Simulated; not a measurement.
# How the lattice of LaSb takes up heat

LaSb, cubic, space group Fm3̄m (No. 225), with a = 6.452 Å. The phonons behind the curve were computed with PBEsol by linear response on a 4 × 4 × 4 mesh of wavevectors, at the computed lattice constants.

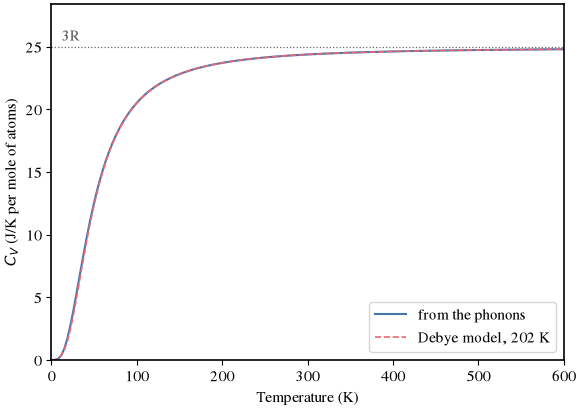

At 300 K the heat capacity is 24.4 J/K per mole of atoms, 98 % of the classical 3R = 24.9. Half of 3R is reached at 50 K and 90 % at 138 K. The highest phonon frequency is 157 cm⁻¹, which corresponds to 226 K: far below that temperature the stiffest modes are hardly excited. The dashed line is a Debye model with 202 K, taken from the second moment of the spectrum. It departs most near 30 K, where it is 0.4 J/K lower than the sum over the computed modes. All of this is harmonic, at constant volume.

Run time: 5.1 min on 4 threads of Intel Xeon Platinum 8488C (Sapphire Rapids), shared host (DFPT phonons, PBEsol, LaSb, 2 atoms, k-mesh 12×12×12, cutoff 420 eV, q-mesh 4×4×4).
